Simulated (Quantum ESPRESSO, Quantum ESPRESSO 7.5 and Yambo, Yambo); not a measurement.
# A GW chain in Yambo: NaC (Immm)

Wanted: ground state, empty states, screening and self-energy for NaC (Immm).

Calculated with Quantum ESPRESSO 7.5 and Yambo 5.3.0; PBE and many-body steps on it, plane waves.

### 1. Set-up

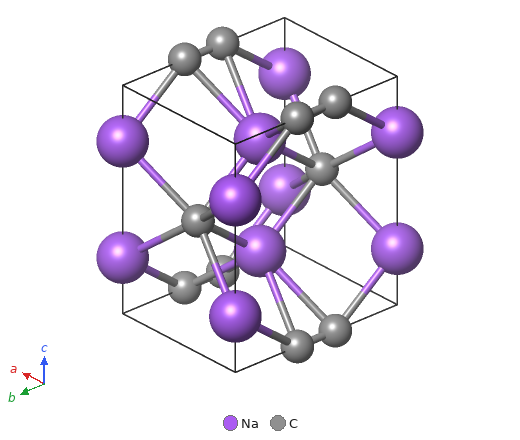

The starting structure, seen from a free direction (sodium purple, carbon grey). This picture shows the conventional cell, with its axes. Some periodic images of atoms are drawn too.

Geometry: measured (diffraction); atoms relaxed with PBE. The runs that relaxed it are not among those shown.

### 2. Ground state

This step: Quantum ESPRESSO 7.5; DFT, PBE, plane waves, norm-conserving pseudopotentials.

The ground-state density comes first.

Contents of pw.in:

```
&control
  calculation = 'scf'
  prefix = 'x'
  outdir = 'o'
  pseudo_dir = 'pseudo'
/
&system
  ibrav = 0
  nat = 4
  ntyp = 2
  ecutwfc = 76.0
  nbnd = 19
  force_symmorphic = .true.
/
&electrons
  conv_thr = 1e-10
  electron_maxstep = 80
  mixing_beta = 0.5
/
ATOMIC_SPECIES
  Na 22.99 Na.upf
  C 12.011 C.upf
CELL_PARAMETERS angstrom
  -2.0946500000 2.6931000000 3.2003500000
  2.0946500000 -2.6931000000 3.2003500000
  2.0946500000 2.6931000000 -3.2003500000
ATOMIC_POSITIONS crystal
  Na 0.7545878557 0.7545878557 0.0000000000
  Na 0.2454121443 0.2454121443 0.0000000000
  C 0.6170913935 0.0000000000 0.6170913935
  C 0.3829086065 0.0000000000 0.3829086065
K_POINTS automatic
  6 6 6 0 0 0
```

Command:

```
> OMP_NUM_THREADS=1 mpirun -n 4 pw.x -nk 4 -in pw.in > pw.out
```

Output:

```text
Program PWSCF v.7.5 starts

     This program is part of the open-source Quantum ESPRESSO suite
     for quantum simulation of materials; please cite
         "P. Giannozzi et al., J. Phys.:Condens. Matter 21 395502 (2009);
         "P. Giannozzi et al., J. Phys.:Condens. Matter 29 465901 (2017);
         "P. Giannozzi et al., J. Chem. Phys. 152 154105 (2020);
     in publications or presentations arising from this work. More details at
     Message from routine setup:
     using ibrav=0 with symmetry is DISCOURAGED, use correct ibrav instead

     G-vector sticks info

     bravais-lattice index     =            0
     lattice parameter (alat)  =       8.8399  a.u.
     unit-cell volume          =     487.3242 (a.u.)^3
     number of atoms/cell      =            4
     number of atomic types    =            2
     number of electrons       =        26.00
     number of Kohn-Sham states=           19
     kinetic-energy cutoff     =      76.0000  Ry
     charge density cutoff     =     304.0000  Ry
     scf convergence threshold =      1.0E-10
     mixing beta               =       0.5000
     number of iterations used =            8  plain     mixing
     Exchange-correlation= PBE
                           (   1   4   3   4   0   0   0)

     celldm(1)=   8.839917  celldm(2)=   0.000000  celldm(3)=   0.000000
     celldm(4)=   0.000000  celldm(5)=   0.000000  celldm(6)=   0.000000

     crystal axes: (cart. coord. in units of alat)
               a(1) = (  -0.447777   0.575709   0.684145 )
               a(2) = (   0.447777  -0.575709   0.684145 )
               a(3) = (   0.447777   0.575709  -0.684145 )

     reciprocal axes: (cart. coord. in units 2 pi/alat)
               b(1) = (  0.000000  0.868494  0.730839 )
               b(2) = (  1.116626 -0.000000  0.730839 )
               b(3) = (  1.116626  0.868494  0.000000 )
     Pseudo is Norm-conserving, Zval =  9.0
     Generated using ONCVPSP code by D. R. Hamann
     Using radial grid of 1992 points,  4 beta functions with:
     Pseudo is Norm-conserving + core correction, Zval =  4.0
     Generated using ONCVPSP code by D. R. Hamann
     Using radial grid of 1248 points,  4 beta functions with:
     Na                9.00    22.99000     Na( 1.00)
     C                 4.00    12.01100     C ( 1.00)

      8 Sym. Ops., with inversion, found

   Cartesian axes

     site n.     atom                  positions (alat units)
         1        Na     tau(   1) = (   0.0000000  -0.0000000   1.0324950  )
         2        Na     tau(   2) = (  -0.0000000  -0.0000000   0.3357950  )
         3        C      tau(   3) = (  -0.0000000   0.7105304   0.0000000  )
         4        C      tau(   4) = (  -0.0000000   0.4408880  -0.0000000  )

     number of k points=    46
                       cart. coord. in units 2pi/alat
        k(    1) = (   0.0000000   0.0000000   0.0000000), wk =   0.0092593
        k(    2) = (   0.1861044   0.1447490   0.0000000), wk =   0.0370370
        k(    3) = (   0.3722088   0.2894980   0.0000000), wk =   0.0370370
        k(    4) = (  -0.5583132  -0.4342470   0.0000000), wk =   0.0185185
        k(    5) = (   0.1861044  -0.0000000   0.1218065), wk =   0.0370370
        k(    6) = (   0.3722088   0.1447490   0.1218065), wk =   0.0740741
        k(    7) = (   0.5583132   0.2894980   0.1218065), wk =   0.0740741
        k(    8) = (  -0.3722088  -0.4342470   0.1218065), wk =   0.0740741
        k(    9) = (  -0.1861044  -0.2894980   0.1218065), wk =   0.0740741
        k(   10) = (   0.0000000  -0.1447490   0.1218065), wk =   0.0370370
     [... 34 further rows ...]
        k(   45) = (  -0.7444176  -0.0000000  -0.0000000), wk =   0.0185185
        k(   46) = (  -1.1166263  -0.8684941  -0.7308392), wk =   0.0092593

     Dense  grid:    43609 G-vectors     FFT dimensions: (  50,  50,  50)

     Initial potential from superposition of free atoms

     starting charge      25.9874, renormalised to      26.0000
     Starting wfcs are   18 randomized atomic wfcs +    1 random wfcs

     per-process dynamical memory:    50.0 Mb

     Self-consistent Calculation

     iteration #  1     ecut=    76.00 Ry     beta= 0.50

     total energy              =    -206.71429846 Ry
     estimated scf accuracy    <       0.74247415 Ry

     iteration #  2     ecut=    76.00 Ry     beta= 0.50

     total energy              =    -206.88242293 Ry
     estimated scf accuracy    <       0.02985253 Ry

     iteration #  3     ecut=    76.00 Ry     beta= 0.50

     total energy              =    -206.88573363 Ry
     estimated scf accuracy    <       0.00442779 Ry

     iteration #  4     ecut=    76.00 Ry     beta= 0.50

     total energy              =    -206.88603551 Ry
     estimated scf accuracy    <       0.00004551 Ry

     iteration #  5     ecut=    76.00 Ry     beta= 0.50

     total energy              =    -206.88605137 Ry
     estimated scf accuracy    <       0.00000648 Ry

     iteration #  6     ecut=    76.00 Ry     beta= 0.50

     total energy              =    -206.88605346 Ry
     estimated scf accuracy    <       0.00000025 Ry

     iteration #  7     ecut=    76.00 Ry     beta= 0.50

     total energy              =    -206.88605359 Ry
     estimated scf accuracy    <       0.00000002 Ry

     iteration #  8     ecut=    76.00 Ry     beta= 0.50

     total energy              =    -206.88605359 Ry
     estimated scf accuracy    <          1.2E-09 Ry

     iteration #  9     ecut=    76.00 Ry     beta= 0.50

     End of self-consistent calculation

          k = 0.0000 0.0000 0.0000 (  5449 PWs)   bands (ev):

   -48.7325 -48.7228 -20.6940 -20.6900 -20.6807 -20.6622 -20.6453 -20.6180
   -10.6096  -1.3757  -0.2869   0.4866   0.5778   5.6895   6.9504   7.1174
    10.4413  11.7634  12.2830

          k = 0.1861 0.1447 0.0000 (  5459 PWs)   bands (ev):

   -48.7319 -48.7233 -20.6958 -20.6878 -20.6744 -20.6714 -20.6499 -20.6167
   -10.5701  -1.6016  -0.1142   0.3998   0.6508   5.8230   6.3987   7.3157
    10.4209  11.0859  12.0817

          k = 0.3722 0.2895 0.0000 (  5449 PWs)   bands (ev):

   -48.7307 -48.7243 -20.6998 -20.6970 -20.6917 -20.6531 -20.6516 -20.6141
   -10.4910  -1.8484  -0.1787   0.2427   1.0327   5.2563   6.0168   8.2479
    10.6227  10.7329  11.0695

          k =-0.5583-0.4342 0.0000 (  5450 PWs)   bands (ev):

     [... further k-points ...]

     highest occupied, lowest unoccupied level (ev):     1.2673    4.7597

!    total energy              =    -206.88605360 Ry
     estimated scf accuracy    <          7.8E-11 Ry

     The total energy is the sum of the following terms:
     one-electron contribution =    -152.30537212 Ry
     hartree contribution      =      81.47973299 Ry
     xc contribution           =     -35.94469480 Ry
     ewald contribution        =    -100.11571967 Ry

     convergence has been achieved in   9 iterations

     XML data file, charge density, pseudopotentials, collected wavefunctions

=------------------------------------------------------------------------------=
   JOB DONE.
=------------------------------------------------------------------------------=
```

Elapsed: 22 s, on 4 MPI ranks of Arm Neoverse V1, shared host; peak memory 0.36 GiB; 86 s of CPU time.

This step gave:

```
total energy               : -2814.8282 eV
gap                        : 3.492 eV
k of the valence top       : 0.1667, 0.1667, 0.3333
k of the conduction bottom : 0, 0, -0.5
least direct gap           : 3.517 eV
```

The gap is indirect, with the least direct gap 0.02 eV higher.

### 3. Bands along the symmetry lines

The cheap functional maps the bands first; the places of the edges decide which points the dearer methods must see.

Contents of pw.in:

```
&control
  calculation = 'bands'
  prefix = 'x'
  outdir = 'o'
  pseudo_dir = 'pseudo'
/
&system
  ibrav = 0
  nat = 4
  ntyp = 2
  ecutwfc = 76.0
  nbnd = 19
  force_symmorphic = .true.
/
&electrons
  conv_thr = 1e-9
  electron_maxstep = 80
  diago_full_acc = .true.
  diago_thr_init = 5e-6
/
ATOMIC_SPECIES
  Na 22.99 Na.upf
  C 12.011 C.upf
CELL_PARAMETERS angstrom
  -2.0946500000 2.6931000000 3.2003500000
  2.0946500000 -2.6931000000 3.2003500000
  2.0946500000 2.6931000000 -3.2003500000
ATOMIC_POSITIONS crystal
  Na 0.7545878557 0.7545878557 0.0000000000
  Na 0.2454121443 0.2454121443 0.0000000000
  C 0.6170913935 0.0000000000 0.6170913935
  C 0.3829086065 0.0000000000 0.3829086065
K_POINTS crystal
  92
  0.00000000 0.00000000 0.00000000 1
  0.06250000 0.06250000 -0.06250000 1
  0.12500000 0.12500000 -0.12500000 1
  0.18750000 0.18750000 -0.18750000 1
  0.25000000 0.25000000 -0.25000000 1
  0.31250000 0.31250000 -0.31250000 1
  0.37500000 0.37500000 -0.37500000 1
  0.43750000 0.43750000 -0.43750000 1
  0.50000000 0.50000000 -0.50000000 1
  0.48213684 0.51786316 -0.48213684 1
  0.46427367 0.53572632 -0.46427367 1
  0.44641051 0.55358949 -0.44641051 1
  0.42854735 0.57145265 -0.42854735 1
  0.41068419 0.58931581 -0.41068419 1
  0.39282102 0.60717898 -0.39282102 1
  0.37495786 0.62504214 -0.37495786 1
  0.35709470 0.64290530 -0.35709470 1
  -0.35709470 0.35709470 0.35709470 1
  -0.31245786 0.31245786 0.31245786 1
  -0.26782102 0.26782102 0.26782102 1
  -0.22318419 0.22318419 0.22318419 1
  -0.17854735 0.17854735 0.17854735 1
  -0.13391051 0.13391051 0.13391051 1
  -0.08927367 0.08927367 0.08927367 1
  -0.04463684 0.04463684 0.04463684 1
  0.00000000 0.00000000 0.00000000 1
  0.05337891 -0.05337891 0.05337891 1
  0.10675782 -0.10675782 0.10675782 1
  0.16013673 -0.16013673 0.16013673 1
  0.21351564 -0.21351564 0.21351564 1
  0.26689455 -0.26689455 0.26689455 1
  0.32027346 -0.32027346 0.32027346 1
  0.37365237 -0.37365237 0.37365237 1
  0.42703128 -0.42703128 0.42703128 1
  0.57296872 0.42703128 -0.42703128 1
  0.56384763 0.43615237 -0.43615237 1
  0.55472654 0.44527346 -0.44527346 1
  0.54560545 0.45439455 -0.45439455 1
  0.53648436 0.46351564 -0.46351564 1
  0.52736327 0.47263673 -0.47263673 1
  0.51824218 0.48175782 -0.48175782 1
  0.50912109 0.49087891 -0.49087891 1
  0.50000000 0.50000000 -0.50000000 1
  0.00000000 0.00000000 0.00000000 1
  0.00000000 0.06250000 0.00000000 1
  0.00000000 0.12500000 0.00000000 1
  0.00000000 0.18750000 0.00000000 1
  0.00000000 0.25000000 0.00000000 1
  0.00000000 0.31250000 0.00000000 1
  0.00000000 0.37500000 0.00000000 1
  0.00000000 0.43750000 0.00000000 1
  0.00000000 0.50000000 0.00000000 1
  0.03125000 0.46875000 0.03125000 1
  0.06250000 0.43750000 0.06250000 1
  0.09375000 0.40625000 0.09375000 1
  0.12500000 0.37500000 0.12500000 1
  0.15625000 0.34375000 0.15625000 1
  0.18750000 0.31250000 0.18750000 1
  0.21875000 0.28125000 0.21875000 1
  0.25000000 0.25000000 0.25000000 1
  0.28125000 0.21875000 0.21875000 1
  0.31250000 0.18750000 0.18750000 1
  0.34375000 0.15625000 0.15625000 1
  0.37500000 0.12500000 0.12500000 1
  0.40625000 0.09375000 0.09375000 1
  0.43750000 0.06250000 0.06250000 1
  0.46875000 0.03125000 0.03125000 1
  0.50000000 0.00000000 0.00000000 1
  0.43750000 0.00000000 0.00000000 1
  0.37500000 0.00000000 0.00000000 1
  0.31250000 0.00000000 0.00000000 1
  0.25000000 0.00000000 0.00000000 1
  0.18750000 0.00000000 0.00000000 1
  0.12500000 0.00000000 0.00000000 1
  0.06250000 0.00000000 0.00000000 1
  0.00000000 0.00000000 0.00000000 1
  0.00000000 0.00000000 0.06250000 1
  0.00000000 0.00000000 0.12500000 1
  0.00000000 0.00000000 0.18750000 1
  0.00000000 0.00000000 0.25000000 1
  0.00000000 0.00000000 0.31250000 1
  0.00000000 0.00000000 0.37500000 1
  0.00000000 0.00000000 0.43750000 1
  0.00000000 0.00000000 0.50000000 1
  0.03125000 0.03125000 0.46875000 1
  0.06250000 0.06250000 0.43750000 1
  0.09375000 0.09375000 0.40625000 1
  0.12500000 0.12500000 0.37500000 1
  0.15625000 0.15625000 0.34375000 1
  0.18750000 0.18750000 0.31250000 1
  0.21875000 0.21875000 0.28125000 1
  0.25000000 0.25000000 0.25000000 1
```

Output:

```text
[banner, memory and clock lines left out]
Program PWSCF v.7.5 starts

     Atomic positions and unit cell read from directory:
     o/x.save/

     Message from routine setup:
     using ibrav=0 with symmetry is DISCOURAGED, use correct ibrav instead

     G-vector sticks info

     bravais-lattice index     =            0
     lattice parameter (alat)  =       8.8399  a.u.
     unit-cell volume          =     487.3242 (a.u.)^3
     number of atoms/cell      =            4
     number of atomic types    =            2
     number of electrons       =        26.00
     number of Kohn-Sham states=           19
     kinetic-energy cutoff     =      76.0000  Ry
     charge density cutoff     =     304.0000  Ry
     Exchange-correlation= PBE
                           (   1   4   3   4   0   0   0)

     celldm(1)=   8.839917  celldm(2)=   0.000000  celldm(3)=   0.000000
     celldm(4)=   0.000000  celldm(5)=   0.000000  celldm(6)=   0.000000

     crystal axes: (cart. coord. in units of alat)
               a(1) = (  -0.447777   0.575709   0.684145 )
               a(2) = (   0.447777  -0.575709   0.684145 )
               a(3) = (   0.447777   0.575709  -0.684145 )

     reciprocal axes: (cart. coord. in units 2 pi/alat)
               b(1) = (  0.000000  0.868494  0.730839 )
               b(2) = (  1.116626 -0.000000  0.730839 )
               b(3) = (  1.116626  0.868494  0.000000 )
     Pseudo is Norm-conserving, Zval =  9.0
     Generated using ONCVPSP code by D. R. Hamann
     Using radial grid of 1992 points,  4 beta functions with:
     Pseudo is Norm-conserving + core correction, Zval =  4.0
     Generated using ONCVPSP code by D. R. Hamann
     Using radial grid of 1248 points,  4 beta functions with:
     Na                9.00    22.99000     Na( 1.00)
     C                 4.00    12.01100     C ( 1.00)

      8 Sym. Ops., with inversion, found

   Cartesian axes

     site n.     atom                  positions (alat units)
         1        Na     tau(   1) = (   0.0000000  -0.0000000   1.0324950  )
         2        Na     tau(   2) = (  -0.0000000  -0.0000000   0.3357950  )
         3        C      tau(   3) = (  -0.0000000   0.7105304   0.0000000  )
         4        C      tau(   4) = (  -0.0000000   0.4408880  -0.0000000  )

     number of k points=    92
                       cart. coord. in units 2pi/alat
        k(    1) = (   0.0000000   0.0000000   0.0000000), wk =   0.0217391
        k(    2) = (   0.0000000   0.0000000   0.0913549), wk =   0.0217391
        k(    3) = (   0.0000000   0.0000000   0.1827098), wk =   0.0217391
[...]
[... 80 further rows ...]
        k(   91) = (   0.5583132   0.4342470   0.3197422), wk =   0.0217391
        k(   92) = (   0.5583132   0.4342470   0.3654196), wk =   0.0217391

     Dense  grid:    43609 G-vectors     FFT dimensions: (  50,  50,  50)

     The potential is recalculated from file :
     o/x.save/charge-density

     Starting wfcs are   18 randomized atomic wfcs +    1 random wfcs

     Band Structure Calculation

     End of band structure calculation

          k = 0.0000 0.0000 0.0000 (  5449 PWs)   bands (ev):

   -48.7325 -48.7227 -20.6939 -20.6899 -20.6806 -20.6622 -20.6452 -20.6180
   -10.6095  -1.3757  -0.2869   0.4867   0.5779   5.6896   6.9505   7.1174
    10.4413  11.7633  12.2831

          k = 0.0000 0.0000 0.0914 (  5435 PWs)   bands (ev):

   -48.7323 -48.7229 -20.6908 -20.6905 -20.6811 -20.6618 -20.6448 -20.6214
[...]
10.3018  11.5416  11.7209

          k = 0.0000 0.0000 0.1827 (  5445 PWs)   bands (ev):

[...]
9.8904  10.7533  11.6468

          k =-0.0000 0.0000 0.2741 (  5447 PWs)   bands (ev):

[...]
k =-0.0000 0.0000 0.5481 (  5433 PWs)   bands (ev):

[...]
k =-0.0000 0.0000 0.6395 (  5430 PWs)   bands (ev):

[...]
k = 0.0399-0.0000 0.7308 (  5423 PWs)   bands (ev):

[...]
k = 0.0798-0.0000 0.7308 (  5433 PWs)   bands (ev):

[...]
k = 0.1197-0.0000 0.7308 (  5447 PWs)   bands (ev):

[...]
k = 0.6978-0.0000-0.0000 (  5429 PWs)   bands (ev):

[...]
k = 0.5981 0.0000-0.0000 (  5453 PWs)   bands (ev):

[...]
k = 0.4984-0.0000-0.0000 (  5471 PWs)   bands (ev):

[...]
k = 0.2991 0.0000-0.0000 (  5457 PWs)   bands (ev):

[...]
k = 0.0997-0.0000-0.0000 (  5441 PWs)   bands (ev):

[...]
k =-0.0000 0.2782-0.0000 (  5434 PWs)   bands (ev):

[...]
k =-0.0000 0.5563-0.0000 (  5446 PWs)   bands (ev):

[...]
k =-0.0000 0.1267 0.7308 (  5418 PWs)   bands (ev):

[...]
k =-0.0000 0.0951 0.7308 (  5414 PWs)   bands (ev):

[...]
k =-0.0000 0.0634 0.7308 (  5406 PWs)   bands (ev):

[...]
k =-0.0000 0.0475 0.7308 (  5416 PWs)   bands (ev):

[...]
k = 0.4885-0.0000 0.3197 (  5480 PWs)   bands (ev):

[...]
k = 0.5583-0.0000 0.3654 (  5468 PWs)   bands (ev):

[...]
k = 0.5583 0.4342 0.3197 (  5438 PWs)   bands (ev):

[...]
9.6045  10.5908  10.9238

          k = 0.5583 0.4342 0.3654 (  5436 PWs)   bands (ev):

   -48.7280 -48.7269 -20.7052 -20.7000 -20.6635 -20.6504 -20.6478 -20.6458
   -10.4509  -1.8503  -0.3962   0.0965   1.2748   5.0645   6.3293   8.9973
     9.5832  10.5836  10.9325

     XML data file, pseudopotentials, collected wavefunctions
```

Wall time 12 s (4 MPI ranks); peak memory 0.26 GiB.

This step gave:

| Property | Result |
| --- | --- |
| gap | 3.485 eV |
| k of the valence top | 0.25, 0.25, 0.25 |
| k of the conduction bottom | 0, 0, 0.5 |
| least direct gap | 3.517 eV |

The gap is 3.485 eV, −0.007 eV from the run before at this level.

Electronic bands along the path, in eV, zero at the top of the highest filled band:

```
     point  band 10  band 11  band 12  band 13  band 14  band 15  band 16  band 17
         Γ    -2.65    -1.56    -0.79    -0.70     4.41     5.68     5.84     9.17
         X    -3.14    -1.86    -0.93    -0.47     5.85     6.72     6.73     7.02
        F2    -2.97    -1.58    -1.48    -0.42     5.47     5.74     6.25     7.77
jump to Σ0    -2.97    -1.58    -1.48    -0.42     5.47     5.74     6.25     7.77
         Γ    -2.65    -1.56    -0.79    -0.70     4.41     5.68     5.84     9.17
        Y0    -3.21    -1.81    -0.91    -0.37     5.79     6.28     6.57     6.89
jump to U0    -3.21    -1.81    -0.91    -0.37     5.79     6.28     6.57     6.89
         X    -3.14    -1.86    -0.93    -0.47     5.85     6.72     6.73     7.02
 jump to Γ    -2.65    -1.56    -0.79    -0.70     4.41     5.68     5.84     9.17
         R    -2.74    -1.97    -0.92    -0.66     4.23     6.32     6.39     7.48
         W    -3.13    -1.67    -1.18     0.00     3.79     5.05     7.72     8.31
         S    -3.45    -1.14    -0.78    -0.32     4.53     5.81     6.13     7.74
         Γ    -2.65    -1.56    -0.79    -0.70     4.41     5.68     5.84     9.17
         T    -3.20    -1.54    -1.10    -0.03     3.48     4.79     8.07     8.78
         W    -3.13    -1.67    -1.18     0.00     3.79     5.05     7.72     8.31
```

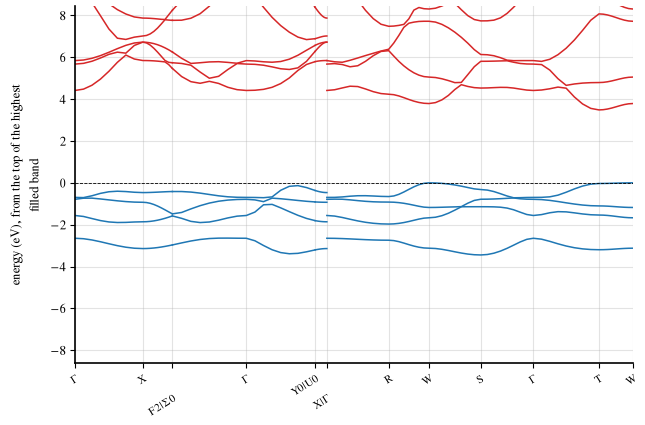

Electronic bands along the path; lines of filled and empty bands in two colours.

[end of part 1 of 3]

[Paths, hosts, dates, memory and timing lines, banners, echoed tables and standing remarks are left out of the program output.]

[Logs are printed without paths, hosts, clocks, repeated set-up lines and the standing remarks that a program may print on its own settings, such as how far it seeks lower states.]

[Runs of the session that timed out or met a known fault of the program may be left out.]

[Hosts, paths, dates, database ids (printed as entryN), source tags and the programs' standing remarks are cut or masked in the printed files.]
